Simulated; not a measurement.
# Charge state +1 of Sn_Mg in MgF2 (P4_2/mnm), part 2 of 2

How does the lattice of MgF2 (P4_2/mnm) respond to Sn_Mg at charge +1, and which states lie at the filling edge? The model is a cell of 72 host atoms with 1 Mg taken out and 1 Sn put in.

Plane-wave PAW DFT, PBEsol; relaxation and single points of a defect supercell at fixed charge in a uniform background.

So far: The starting structure; Geometry, PBEsol.

### 3. Single point on the relaxed structure

Level of this step: plane-wave PAW DFT, PBEsol; single point of a charged defect supercell on the structure relaxed with PBEsol; PAW set soft_1.

Defect states can disperse in a cell of this size, so the energy is taken again at a 2×2×2 shifted mesh, on the relaxed structure. This run also reports how far each state near the gap is spread, and the spin density at the nuclei.

The sampling is now a 2×2×2 shifted mesh.

Input file qp1_M1.point/input.yaml:

```yaml
crystal:
  checkpoint: "../qp1_M1.relax.run"
  host: checkpoint
total_charge: 1
basis:
  ecutwfc: 420
  xc_grid: 2
hamiltonian:
  xc: pbesol
  pseudopotentials: { kind: paw, paw: { folder: soft_1 }, xc_functional: pbe }
kpoints:
  mp_grid: { grid: [2, 2, 2], shift: [0.5, 0.5, 0.5] }
magnetization:
  spin_polarized: true
  initial_magnetization: 1
  spin_locking: { lock_magnetization: hard }
scf:
  occupations: { method: fermi_dirac, width: 0.01 }
  max_iter: 80
output:
  forces: true
  eigenvalues: true
  charged_corrections:
    epsilon: [2.03, 2.03, 2.06]
    static_epsilon: [5.73, 5.73, 4.84]
    defect_position: [0.5, 0.5, 0.666667]
  eigenstates: { localisation: true }
  populations: true
  efg: {}
  band_densities: [{ bands: [v1, v1] }, { bands: [c1, c1] }]
  write_density: true
  write_potential: true
  volumetric_format: npy
  elf: true
checkpoint:
  read: "../qp1_M1.relax.run"
  write: "../qp1_M1.point.run"
  compress: false
  write_wavefunctions: false
  write_every: 100000
```

Launch:

```bash
> dft run input.yaml --threads 8 --pin off --max-ram 15073MiB --backend cpu --events-out ev --progress --plain --runs-dir out
```

Numbers of over 12 decimals in the logs are rounded to 6 here.

The log of the run:

```text
[...]
crystal.checkpoint: the structure is that of <dir>, a `relax` run, at its step 5: its result, under pbesol at a charge of 1 e; 72 atoms read, 0 with a starting moment; crystal.structure_sha256 for this input is
Sn: output.efg is read without spin–orbit coupling, which moves field gradients at and beside such atoms by some per cent and up to a factor of two; PAW files take it under magnetization.noncollinear and magnetization.spin_orbit
[...]
Crystal: 72 atoms, lattice volume = 791.292 Å³
Basis set: ecut = 420 eV, 15483 PW (Γ), exchange–correlation on 128×128×128 points (8 copies of the dense FFT grid, shifted against one another)
Bands: 362, of which v1, the nominal top of the filled ones, is band 290 counted from 1 (289 counted from 0)
Symmetry: 1 space group operations
[...]
k-points: 4 of 8 (time reversal used)
[...]
Starting moments: Σ|m| = 1 μB on 72 of 72 sites; this step starts from the density that it was given
[...]
iter 1 solved again at ethr=3.25e-8 eV; its pass at ethr=3.10e-3 eV (dr2=1.88e-4 eV) is discarded
[...]
SCF iter   4: F=-88468.946552 eV  HF=-88468.946552 eV  |F-HF|=2.76e-10  |Δ(HF+E_count)|=   6.16e-9  Δρ=4.60e-7 (↑4.60e-7 ↓4.38e-7)  dr2=2.45e-9  dr2_m=4.73e-10  M=1.000 μB ∫|m|=1.055 μB  ethr=5.22e-12  ⟨swp⟩=7.0  Hψ=15148  notcnv=0
SCF 1 converged in 4 iterations: F = -88468.946552 eV  dr2 = 2.45e-9
[...]
SCF converged after 4 iterations
Magnetization: 1.0000 μB (290.0000 up, 289.0000 down)
Absolute magnetization: 1.0386 μB (∫|ρ↑−ρ↓|, with the PAW one-centre terms)
[...]
Per-site moments (μB) at R_I (Å): [(3.439053547269456e-5, 0.819277), (5.952681498460521e-6, 0.813890), (0.000737264, 0.821928), [... 69 left out ...]
Free energy (F): -88468.946552 eV
[...]
Internal energy: -88468.946552 eV  (E = F + TS)
E sigma→0 (E₀):  -88468.946552 eV
Fermi energy:    5.911570 (↑ 7.805438, ↓ 4.286107) eV
[...]
--- Forces (eV/Å), atoms counted from 1 ---
  atom   1  Mg     0.00058458     0.00180538    -0.00019529
  atom   2  Mg     0.00048480     0.00049112    -0.00069866
  [... 12 atoms left out ...]
  atom  15  F      0.00137737     0.00153045    -0.00038789
  [... 12 atoms left out ...]
  atom  28  F      0.00108889    -0.00147300     0.00167357
  [... 5 atoms left out ...]
  atom  34  F      0.00123700    -0.00107635    -0.00144564
  atom  35  F      0.00019087    -0.00019839    -0.00010205
  [... 12 atoms left out ...]
  atom  48  F     -0.00096897     0.00082201     0.00024422
  [... 5 atoms left out ...]
  atom  54  F     -0.00063338     0.00115599    -0.00069756
  [... 1 atom left out ...]
  atom  56  Mg    -0.00054717    -0.00006866    -0.00186290
  [... 5 atoms left out ...]
  atom  62  Mg    -0.00084399    -0.00007560     0.00122037
  [... 5 atoms left out ...]
  atom  68  Sn    -0.00040752     0.00021144    -0.00001856
  [... 2 atoms left out ...]
  atom  71  F     -0.00134383    -0.00066072    -0.00035422
  [... 1 atom left out ...]
  max |Σ_I F_I| component: 1.57e-6 eV/Å
--- PAW observables at the nuclei: V_zz in 10²¹ V/m², potentials from the cell's mean, atoms counted from 1 ---
  [... 28 lines on atoms farther from the defect left out ...]
  atom  15  F  V_zz =    +7.405086   η = 0.8757   by run symmetry: allowed
            electrostatic potential = -734.881831 V   contact ρ = 3116.504631 e/Å³   contact ρ_s (e/Å³): all electrons +1.128889, valence +1.315736
  [... 24 lines on atoms farther from the defect left out ...]
  atom  28  F  V_zz =    -7.227987   η = 0.7944   by run symmetry: allowed
[...]
atom  34  F  V_zz =    -7.228149   η = 0.7945   by run symmetry: allowed
[...]
atom  35  F  V_zz =    -4.371175   η = 0.3152   by run symmetry: allowed
[...]
atom  48  F  V_zz =    -7.235548   η = 0.7989   by run symmetry: allowed
[...]
atom  54  F  V_zz =    -7.235903   η = 0.7987   by run symmetry: allowed
[...]
atom  56  Mg V_zz =    +0.303424   η = 0.2219   by run symmetry: allowed
[...]
atom  62  Mg V_zz =    +0.303424   η = 0.2224   by run symmetry: allowed
[...]
atom  68  Sn V_zz =    +6.129363   η = 0.3245   by run symmetry: allowed
[...]
atom  71  F  V_zz =    +7.405596   η = 0.8756   by run symmetry: allowed
[...]
F Makov-Payne    = n/a  (the rows are of the electrons' constant alone; dft place-levels tells what screens the charge)
[...]
--- Band table (eV; the first three rows and the last of 8) ---
[...]
[... further k-points left out ...]
--- Löwdin populations: 72 sites ---
  site symbol       q [e]    m [muB]
     0     Mg      8.3423     0.0000
     1     Mg      8.3412     0.0000
  [... 12 atoms left out ...]
    14      F      7.6186     0.0646
  [... 12 atoms left out ...]
    27      F      7.6211     0.0645
  [... 5 atoms left out ...]
    33      F      7.6211     0.0645
    34      F      7.7696     0.0011
  [... 12 atoms left out ...]
    47      F      7.6211     0.0640
  [... 5 atoms left out ...]
    53      F      7.6211     0.0640
  [... 1 atom left out ...]
    55     Mg      8.3418     0.0059
  [... 5 atoms left out ...]
    61     Mg      8.3418     0.0059
  [... 5 atoms left out ...]
    67     Sn     12.4824     0.5470
  [... 2 atoms left out ...]
    70      F      7.6186     0.0646
  [... 1 atom left out ...]
  spilling = 0.004191 (of n_electrons = 579.000000)
--- Band densities, each state counted as filled ---
  window                                       electrons  max residual (eV)  cut levels
  bands: [v1, v1]                    1.000000 + 1.000000             7.7e-5           0
  bands: [c1, c1]                    1.000000 + 1.000000             5.9e-5           0
```

Elapsed: 67 s, on 8 threads of Intel Xeon at 2.60GHz (Ice Lake), shared host; peak memory 9.2 GiB.

In the SCF lines HF is the Harris–Foulkes energy and dr2 the Hartree energy of the density residual, in eV; the loop may stop once dr2 is under the threshold and the program's other checks hold. Hψ counts applications of the Hamiltonian.

Under PBEsol at a 2×2×2 shifted mesh the largest force component on this structure is 0.00 eV/Å.

From eigenstates.tsv, first k-point; energies on the run's zero. The participation number counts the atoms that a state is spread over, of 72; bands count from 0.

| spin | band | energy (eV) | occupation | participation | largest share on | share |
| --- | --- | --- | --- | --- | --- | --- |
| down | 283 | 2.141 | 1.00 | 25.3 | F66 | 0.05 |
| down | 284 | 2.150 | 1.00 | 31.4 | F40 | 0.05 |
| down | 285 | 2.205 | 1.00 | 34.0 | F17 | 0.05 |
| down | 286 | 2.222 | 1.00 | 22.3 | F6 | 0.08 |
| down | 287 | 2.266 | 1.00 | 19.4 | F4 | 0.07 |
| down | 288 | 2.430 | 1.00 | 34.6 | F58 | 0.05 |
| down | 289 | 6.142 | 0.00 | 5.3 | Sn68 | 0.37 |
| down | 290 | 10.144 | 0.00 | 68.6 | Sn68 | 0.03 |
| down | 291 | 10.447 | 0.00 | 9.9 | Sn68 | 0.26 |
| down | 292 | 10.924 | 0.00 | 29.4 | Sn68 | 0.11 |
| down | 293 | 11.456 | 0.00 | 12.4 | Sn68 | 0.21 |
| up | 284 | 2.147 | 1.00 | 31.7 | F40 | 0.05 |
| up | 285 | 2.202 | 1.00 | 33.7 | F17 | 0.05 |
| up | 286 | 2.221 | 1.00 | 22.2 | F6 | 0.08 |
| up | 287 | 2.263 | 1.00 | 19.4 | F4 | 0.07 |
| up | 288 | 2.427 | 1.00 | 34.4 | F58 | 0.05 |
| up | 289 | 5.683 | 1.00 | 5.3 | Sn68 | 0.37 |
| up | 290 | 10.085 | 0.00 | 7.2 | Sn68 | 0.32 |
| up | 291 | 10.104 | 0.00 | 64.7 | Sn68 | 0.04 |
| up | 292 | 10.768 | 0.00 | 18.9 | Sn68 | 0.16 |
| up | 293 | 11.204 | 0.00 | 11.9 | Sn68 | 0.23 |
| up | 294 | 11.550 | 0.00 | 52.2 | Sn68 | 0.06 |

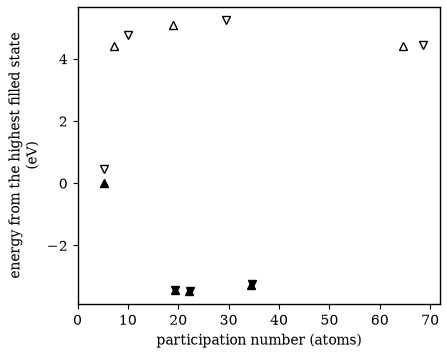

States next to the filling edge at the first k-point: energy against spread. Filled marks are occupied, open marks empty; triangles up and down are the spins.

Under PBEsol at the first k-point of a 2×2×2 shifted mesh, the highest filled state is spin up, spread over 5 of 72 atoms, and the lowest empty one, 0.46 eV above it, is spin down, spread over 5 of 72 atoms.

Valence electrons by atom (Löwdin), nearest atoms first, with the excess over far atoms of the same element, which can also hold differences between inequivalent host sites (the log counts sites from 0):

| atom | distance from the centre (Å) | electrons | excess |
| --- | --- | --- | --- |
| Sn68 | 0.01 | 12.482 | - |
| F15 | 2.10 | 7.619 | -0.156 |
| F71 | 2.11 | 7.619 | -0.156 |
| F54 | 2.13 | 7.621 | -0.153 |
| F34 | 2.14 | 7.621 | -0.153 |
| F48 | 2.14 | 7.621 | -0.153 |
| F28 | 2.14 | 7.621 | -0.153 |
| Mg56 | 3.15 | 8.342 | 0.000 |

The largest moments in the atoms' spheres: Sn68 0.19, F15 0.07, F71 0.07, F34 0.07, F28 0.07, F54 0.07 μB.

Isotropic hyperfine couplings from the contact spin densities (Fermi contact term with core polarisation, no dipolar part), the largest:

| atom | isotope | distance from the centre (Å) | contact spin density (e/Å³) | A (MHz) |
| --- | --- | --- | --- | --- |
| Sn68 | 119Sn | 0.01 | 117 | -29095.9 |
| F15 | 19F | 2.10 | 1.13 | 703.8 |
| F71 | 19F | 2.11 | 1.13 | 703.6 |
| F34 | 19F | 2.14 | 0.979 | 610.7 |
| F28 | 19F | 2.14 | 0.979 | 610.6 |
| F48 | 19F | 2.14 | 0.974 | 607.0 |
| F54 | 19F | 2.13 | 0.974 | 607.0 |
| F17 | 19F | 4.59 | 0.0317 | 19.8 |
| F69 | 19F | 4.60 | 0.0317 | 19.8 |
| F33 | 19F | 3.47 | 0.0191 | 11.9 |

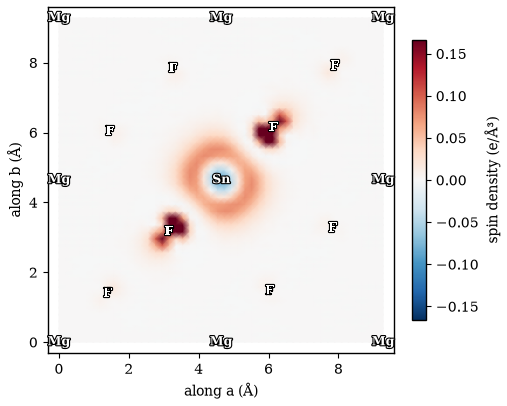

Spin density in the ab plane at fractional z = 0.667, through the centre, with atoms of Mg and F and Sn within 0.45 Å of it.

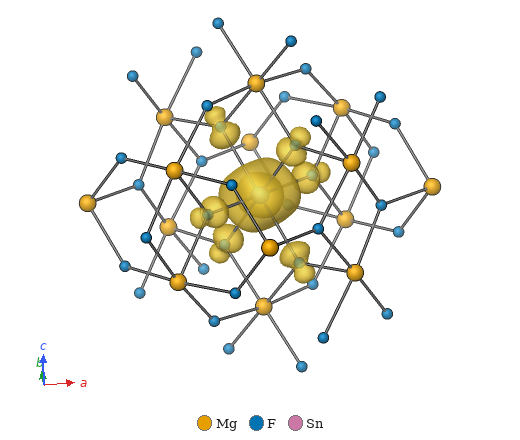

Surfaces of spin density = ±0.056 e/Å³, which hold about 50 % of the integral of its size. The two colours are the two signs. Atoms within 5.5 Å of the centre are drawn.

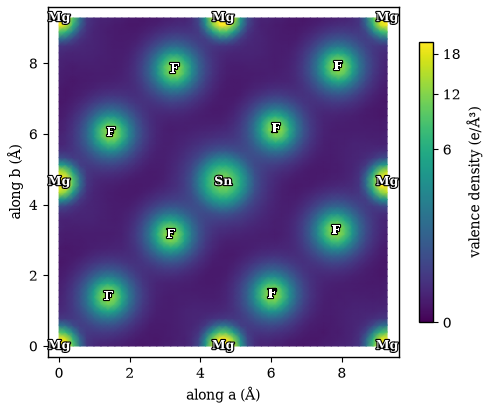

Valence density in the ab plane at fractional z = 0.667, through the centre, with atoms of Mg and F and Sn within 0.45 Å of it. It is the smooth field of the valence electrons, not physical close to the nuclei. The colour scale is stretched toward low values.

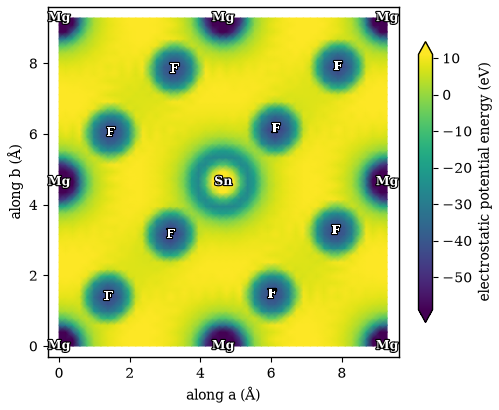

Electrostatic potential energy in the ab plane at fractional z = 0.667, through the centre, with atoms of Mg and F and Sn within 0.45 Å of it. With pseudopotentials it is smooth inside the atoms' cores, unlike the true potential.

From the caveats of place-levels on the PBEsol run of this state at a 2×2×2 shifted mesh, each cut to its opening words:

- charge +1 (1 μB): its alignment with the host at atomic sites is doubtful: the mean over the far sites moves by +0.0774 eV from their farther parts to their nearer, more than [...]
- charge +1 (1 μB): its displacements don't fall off away from the defect: farther atoms stand 0.026 Å off the host's places
- charge +1 (1 μB): flagged: stability check not made

### 4. Summary of results

```yaml
charge: +1
total_moment: 1.00 μB, locked in the input
energy_gained_in_the_first_finished_relaxation_of_this_state_as_set_up: 1.78 eV, from the randomly displaced start
largest_displacement_from_the_ideal_sites: 0.14 Å
neighbours_of_sn68: F 2.11, F 2.11, F 2.14, F 2.14, F 2.14, F 2.14 Å
correction_by_place_levels_image_charge_and_alignment_pbesol: 0.65 eV
move_of_sn68_off_its_site: 0.00 Å
highest_filled_state_at_the_first_k_point: spin up, spread over 5 of 72 atoms
lowest_empty_state_at_the_first_k_point: 0.46 eV above it, spin down, spread over 5 of 72 atoms
largest_moment_in_an_atom_s_sphere: 0.19 μB on Sn68
largest_contact_hyperfine_coupling: -29096 MHz (119Sn, Sn68)
```

What this shows: At charge +1 the cell relaxes by 1.78 eV from its start (a figure that depends in part on that start) in its first finished relaxation; after the last one (PBEsol) atoms stand up to 0.14 Å from the ideal sites; at the first k-point the highest filled state is spread over 5 of 72 atoms and the lowest empty one lies 0.46 eV above it. place-levels (PBEsol) holds charge +1 at 1 μB, and puts (+2/+1) at 2.64 eV and (+1/0) at 2.86 eV above the valence top, with a gap of 6.89 eV. The energy fell by 1.785 eV from the randomly displaced start; against the sites as typed, F34 ends farthest off, by 0.14 Å, once the mean shift is taken out. Against a neutral run at the same places, place-levels reads the difference in charge as narrow (1.26 Å where it is widest against the cell, wide from 1.59 Å); the carrier so read can be that of either run. Keep in mind: PBEsol makes the gap too small and tends to spread out bound carriers; spin–orbit coupling, which can matter with heavy atoms, is left out.

[Logs are printed without paths, hosts, clocks, repeated set-up lines and the standing remarks that a program may print on its own settings, such as how far it seeks lower states.]

[Hosts, paths, dates, database ids (printed as entryN), source tags and the programs' standing remarks are cut or masked in the printed files.]

[A defect's name tells the site on which it was built; relaxed atoms can leave that site.]

[For some hosts the program warned that the k-mesh of the response run may be too coarse for force constants and the static dielectric constant; such warnings are not shown here.]
